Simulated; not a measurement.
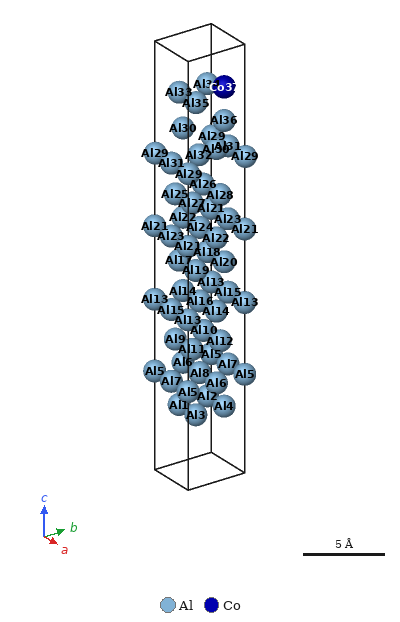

Fig. 1: The input geometry (spheres-only view of the cell of the calculation, with the vacuum cut short, seen slightly off an axis; atoms are numbered from 1 in the order of the input). An atom can appear more than once, as a periodic image.

**Run report: Al₃₆Co, single-point calculation (part 1 of 2)**

- system: Al₃₆Co (slab, 37 atoms in the cell)
- method: DFT PBE, scalar-relativistic, plane waves, PAW, no spin polarisation

The structure derives from a Materials Project entry. It belongs to a series of runs on one base structure; here: Co at a top Al site. Figures and captions count atoms from 1; the log counts them from 0 in places.

**Input**
```yaml
crystal:
  lattice:
    - [5.65415404, 0.0, 0.0]
    - [-2.82707702, 4.89664104, 0.0]
    - [0.0, 0.0, 40.8519863132]
  atoms:
    - { symbol: Al, position: [0.1666666666, 0.3333333332, 0.244786139] }
    - { symbol: Al, position: [0.1666666664, 0.833333333, 0.244786139] }
    - { symbol: Al, position: [0.6666666668, 0.3333333332, 0.244786139] }
    - { symbol: Al, position: [0.6666666666, 0.833333333, 0.244786139] }
    - { symbol: Al, position: [0.0, 0.0, 0.3010012384] }
    - { symbol: Al, position: [-2.0e-10, 0.4999999998, 0.3010012384] }
    - { symbol: Al, position: [0.5000000002, 0.0, 0.3010012384] }
    - { symbol: Al, position: [0.5, 0.4999999998, 0.3010012384] }
    - { symbol: Al, position: [0.3333333334, 0.1666666666, 0.3572163289] }
    - { symbol: Al, position: [0.3333333332, 0.6666666664, 0.3572163289] }
    - { symbol: Al, position: [0.8333333336, 0.1666666666, 0.3572163289] }
    - { symbol: Al, position: [0.8333333334, 0.6666666664, 0.3572163289] }
    - { symbol: Al, position: [0.0, 0.0, 0.4134314283] }
    - { symbol: Al, position: [-2.0e-10, 0.4999999998, 0.4134314283] }
    - { symbol: Al, position: [0.5000000002, 0.0, 0.4134314283] }
    - { symbol: Al, position: [0.5, 0.4999999998, 0.4134314283] }
    - { symbol: Al, position: [0.1667342036, 0.3332657961, 0.4709251657] }
    - { symbol: Al, position: [0.1667342034, 0.833468407, 0.4709251657] }
    - { symbol: Al, position: [0.6665315927, 0.3332657961, 0.4709251657] }
    - { symbol: Al, position: [0.6666666666, 0.833333333, 0.4710303159] }
    - { symbol: Al, position: [-0.0019009084, -0.0009504542, 0.5285524055] }
    - { symbol: Al, position: [-2.0e-10, 0.4999999998, 0.5282146629] }
    - { symbol: Al, position: [0.5009504544, -0.0009504542, 0.5285524055] }
    - { symbol: Al, position: [0.5009504542, 0.5019009081, 0.5285524055] }
    - { symbol: Al, position: [0.3333333334, 0.1666666666, 0.5848047342] }
    - { symbol: Al, position: [0.3288862037, 0.6644431016, 0.5863873092] }
    - { symbol: Al, position: [0.8355568984, 0.1711137961, 0.5863873092] }
    - { symbol: Al, position: [0.8355568981, 0.6644431016, 0.5863873092] }
    - { symbol: Al, position: [0.0108227841, 0.005411392, 0.642466453] }
    - { symbol: Al, position: [-2.0e-10, 0.4999999998, 0.6682501797] }
    - { symbol: Al, position: [0.4945886082, 0.005411392, 0.642466453] }
    - { symbol: Al, position: [0.494588608, 0.4891772157, 0.642466453] }
    - { symbol: Al, position: [0.1648949561, 0.3351050436, 0.7339959762] }
    - { symbol: Al, position: [0.1648949559, 0.8297899121, 0.7339959762] }
    - { symbol: Al, position: [0.6702100877, 0.3351050436, 0.7339959762] }
    - { symbol: Al, position: [0.6666666666, 0.833333333, 0.6923550406] }
    - { symbol: Co, position: [0.6666666666, 0.833333333, 0.7450268463] }
basis:
  ecutwfc: 420.0
  fft_grid_basis: typed
kpoints:
  mp_grid: { grid: [12, 12, 1] }
hamiltonian:
  xc: pbe
  pseudopotentials: { kind: paw }
scf:
  occupations: { method: gaussian, width: 0.1 }
output:
  forces: true
  eigenvalues: true
  band_densities:
    - { e_range: [-2.0, -1.0] }
    - { e_range: [-1.0, -0.5] }
    - { e_range: [-0.5, -0.25] }
    - { e_range: [-0.25, 0.0] }
    - { e_range: [0.0, 0.25] }
    - { e_range: [0.25, 0.5] }
    - { e_range: [0.5, 1.0] }
    - { e_range: [1.0, 1.5] }
  band_residual_tolerance: 1.0e-05
  write_potential: true
  elf: true
  write_density: true
  volumetric_format: npy
efield:
  axis: 3
  dipole_correction: true
  ramp_width: 0.04
checkpoint:
  read: start.run
  write: ck
  compress: false
  write_wavefunctions: false
  write_every: 100000
```

Run on 4 threads of Arm Neoverse V2, 24 GiB of memory available, shared host.

Launch command:
```bash
dft run input.yaml --threads 4 --pin off --max-ram 8847MiB --backend cpu --events-out ev --progress --plain --runs-dir out
```

**Log**
```
Warning: checkpoint.read: spin treatment differs: saved collinear, current unpolarized; the saved charge density seeds this run and the saved magnetisation is not carried: this deck is unpolarised; the saved density holds an absolute magnetisation of 5.9e-5 μB; saved orbitals and DFT+U occupations are not carried; the saved PAW projector densities are carried summed over spin
Engine: dft, aarch64-unknown-linux-gnu
Pseudopotentials: kind: paw
Pseudopotential: Al, paw, valence charge 3, recommended cutoff 420 eV (normal), Al.paw
Pseudopotential: Co, paw, valence charge 17, recommended cutoff 420 eV (normal), Co.paw
Functional definition: PBE
  parameter kappa = 0.804
  parameter beta = 0.06672455060314922
  exchange = pbe_x(kappa = kappa, mu = beta*pi^2/3)
  correlation = pbe_c(beta = beta)
Crystal: 37 atoms, lattice volume = 1131.043 Å³
Basis set: ecut = 420 eV, 22157 PW (Γ), exchange–correlation on 80×80×576 points (8 copies of the dense FFT grid, shifted against one another)
Bands: 100, of which v1, the nominal top of the filled ones, is band 63 counted from 1 (62 counted from 0)
Symmetry: 6 space group operations
Space group: P3m1 (ITA 156), of the structure as read, at distance tolerance 1.0e-4 Å
k-points: 19 of 144 (time reversal used)
Non-local potential: Al, projectors of the file, l = 0: 2, l = 1: 2, l = 2: 1
Non-local potential: Co, projectors of the file, l = 0: 3, l = 1: 2, l = 2: 3, l = 3: 1
PAW form: soft (Blöchl's): semilocal exchange-correlation on the pseudo side does not see the compensation charge
PAW one-centre angular grid: Al, 110 points (default); XC on 64 Gauss nodes
PAW one-centre angular grid: Co, 590 points (default); XC on 64 Gauss nodes
Initial density: read from a saved state, or passed on in memory by an earlier SCF of this step, an earlier step, the calling program or the single point that the run made first
Initial wavefunctions: pseudopotential atomic-orbital guess
Functional: x = pbe(κ = 0.804, μ = 0.2195149727645171), c = pbe(β = 0.06672455060314922)
iter 1 solved again at ethr=5.55e-5 eV; its pass at ethr=3.10e-3 eV (dr2=6.94e-2 eV) is discarded
SCF iter   1: F=—  HF=-24470.957882 eV  |F-HF|=—  |Δ(HF+E_count)|=         —  Δρ=4.69e-4  dr2=6.03e-2  ethr=5.55e-5  p=-0.029 e·Å  D=-4.72e-3 V/Å  ΔV_dip=0.19 eV  dr2_dipole=1.81e-2  V_vac-E_F(+/−)=4.24/4.05 eV  ⟨swp⟩=4.9  Hψ=15155  notcnv=0  defer=23
efield: sawtooth ramp at fractional position 0.9800 (handed on by an earlier solve), width 0.0400; the density the first Hamiltonian is built on has a dipole p = -0.029 e·Å; the dipole correction subtracts the counter field D = -4.72e-3 V/Å, which shifts the + side's vacuum level by +0.19 eV against the − side's; the planar-averaged density in the ramp window peaks in size at 6.9e-7 e/Å³
preconditioner: auto → LDOS  [metal: Δε(μ)=0.009 eV  Ē_g=6.216 eV  σ=0.100 eV  W_gap=0.05  n_scr=138 (ndim 8)  ℏωp=11.9 eV  f_vac=0.395  D(μ)=16.33/eV (n_scr^D=98)  β→1.0]
SCF iter   2: F=—  HF=-24470.955760 eV  |F-HF|=—  |Δ(HF+E_count)|=   2.12e-3  Δρ=2.85e-4  dr2=7.32e-4  ethr=4.83e-5  p=-0.029 e·Å  D=-4.60e-3 V/Å  ΔV_dip=0.19 eV  dr2_dipole=2.53e-5  V_vac-E_F(+/−)=4.24/4.06 eV  ⟨swp⟩=1.4  Hψ=1972  notcnv=0  defer=11
SCF iter   3: F=—  HF=-24470.955747 eV  |F-HF|=—  |Δ(HF+E_count)|=   1.22e-5  Δρ=2.23e-4  dr2=4.24e-4  ethr=5.86e-7  p=-0.030 e·Å  D=-4.74e-3 V/Å  ΔV_dip=0.19 eV  dr2_dipole=4.44e-5  V_vac-E_F(+/−)=4.25/4.05 eV  ⟨swp⟩=2.3  Hψ=3074  notcnv=0  defer=11
SCF iter   4: F=—  HF=-24470.955722 eV  |F-HF|=—  |Δ(HF+E_count)|=   2.53e-5  Δρ=2.38e-5  dr2=1.56e-5  ethr=3.39e-7  p=-0.029 e·Å  D=-4.69e-3 V/Å  ΔV_dip=0.19 eV  dr2_dipole=4.56e-6  V_vac-E_F(+/−)=4.25/4.05 eV  ⟨swp⟩=1.9  Hψ=1915  notcnv=0  defer=11
SCF iter   5: F=—  HF=-24470.956037 eV  |F-HF|=—  |Δ(HF+E_count)|=   3.14e-4  Δρ=1.71e-5  dr2=5.45e-6  ethr=1.24e-8  p=-0.029 e·Å  D=-4.69e-3 V/Å  ΔV_dip=0.19 eV  dr2_dipole=1.37e-6  V_vac-E_F(+/−)=4.25/4.05 eV  ⟨swp⟩=2.1  Hψ=3008  notcnv=0  defer=11
SCF iter   6: F=—  HF=-24470.956036 eV  |F-HF|=—  |Δ(HF+E_count)|=   5.43e-7  Δρ=4.77e-6  dr2=4.54e-7  ethr=4.36e-9  p=-0.029 e·Å  D=-4.69e-3 V/Å  ΔV_dip=0.19 eV  dr2_dipole=1.66e-7  V_vac-E_F(+/−)=4.25/4.05 eV  ⟨swp⟩=1.9  Hψ=1973  notcnv=0  defer=11
SCF iter   7: F=-24470.956037 eV  HF=-24470.956037 eV  |F-HF|=1.30e-7  |Δ(HF+E_count)|=   5.33e-7  Δρ=2.91e-6  dr2=7.68e-8  ethr=8.00e-11  p=-0.029 e·Å  D=-4.69e-3 V/Å  ΔV_dip=0.19 eV  dr2_dipole=1.52e-9  V_vac-E_F(+/−)=4.25/4.05 eV  ⟨swp⟩=79.2  Hψ=23533  notcnv=0
SCF 1 converged in 7 iterations: F = -24470.956037 eV  dr2 = 7.68e-8
  greatest PAW one-centre occupation: 1.001 electrons in one spin orbital (limit 2), on the Co atom at site 36 (counted from 0), in its partial waves of l = 1
```

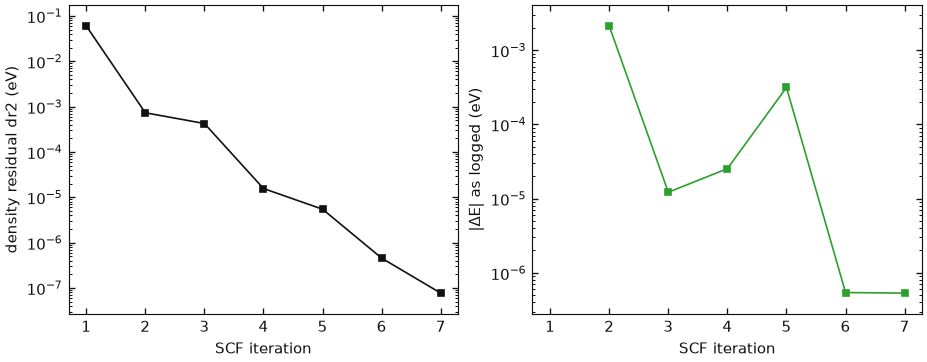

Fig. 2: Convergence of the self-consistent field: density residual dr2 and size of the energy change against the SCF iteration. The residual falls at every step.

```
WARN: The output density's exchange-correlation potential varies sharply where the density is thin. Do not read a vacuum level from v_tot or v_xc, or from such a field of the output density. On a cell that repeats whose density bears no net charge and no dipole along the vacuum's axis use v_es (v_loc + v_h of the components); under efield.dipole_correction with no amplitude use v_es + v_field, which holds any external_charges[].barrier, or the levels of the report's work_function block, which leave it out; under a non-zero efield.amplitude the vacuum is tilted and has no level; on a cell that repeats and bears such a dipole with no correction it is tilted too, and efield.dipole_correction with no amplitude gives each side of its ramp a level where efield: is served; in a cell that repeats whose density bears a net charge (total_charge, or a fill off its count) it is curved and has none; of a slab under crystal.periodic whose density bears no net charge use v_es, which has a level on each side, short of where the two are joined; of another it falls or rises all the way out and has none; of a slab beside external_charges read slab_vacuum_level instead, which it has where they leave it neutral. The grid or the basis barely resolves most such structure, and the values can differ between equally converged runs; as a rule a tighter scf.convergence.dr2_threshold does not remove it. Where the density itself ripples (under the LDA too) a higher basis.ecutwfc lessens it. The files hold the spikes' plane waves up to the density's cutoff. Files: v_tot_of_output_density and the like, and their columns of v_z.tsv (output.write_potential); v_xc_of_output_density and the like, and their columns of v_comp_z.tsv (output.write_potential_components). Measured: with its Gaussian average of σ = 0.25 Å subtracted twice, the exchange-correlation potential is over 0.1 eV at 27 of the grid points where the equally averaged density (valence and model cores) is under 1e-3 e/Å³, and 0.152 eV at the most among them, at an averaged density of 1.6e-8 e/Å³. The input density's (outcome.potential() and, of a run that writes arrays, v_tot and v_xc) is over 0.1 eV, so measured, at 613 points of its own thin density, 0.174 eV at the most. See output.write_potential in the manual, Limitations
SCF converged after 7 iterations
Free energy (F): -24470.956037 eV
Harris-Foulkes:  -24470.956037 eV  (|F-HF|=1.30e-7)
Internal energy: -24470.874066 eV  (E = F + TS)
E sigma→0 (E₀):  -24470.915051 eV
Entropy (-TS):   -0.081970 eV (-2.215 meV/atom)
Fermi energy:    2.440164 eV
Dipole field:    D = -0.004714 V/Å  (p = -0.029463 e·Å, saw-weighted, corrected)
Work function:   Φ+ = 4.2465 eV   Φ− = 4.0539 eV
Levels:          The Fermi level and band energies are counted from a zero that moves with the ramp; work functions are not
--- Per-component energies (eV) ---
  E_band       = -703.343016
  E_kinetic    = 1256.961940
  E_local      = -64460.368232  (includes V_loc(G=0)·N_el)
  E_nonlocal   = 836.999721
  E_hartree    = 31762.423764
  E_xc         = -1577.179625
  E_vxc        = -1230.985480  (∫ρ·V_xc dr)
  E_paw        = -18345.023009  (= ΣΔE_a)
  E_vpaw       = -631.054289  (= ΣTr[D̂ρ^β])
  E_aug_tail   = 0.000004  (compensation charges beyond the density's cutoff)
  E_efield     = 0.000069  (sawtooth field / dipole correction)
  E_vefield    = 0.280821  (∫n·V_field dr)
  E_ewald      = 26055.311301
  E_smearing   = -0.081970  (= −TS)
  E_closure    = -0.000000  (closes the sum)
  Σ components = -24470.956037   (vs F -24470.956037, Δ=0.00e0)
```

Time and hardware: the run behind this (37 atoms in its input) took 2 min of wall time on 4 threads of Arm Neoverse V2. The machine was shared, and the program was a development build.
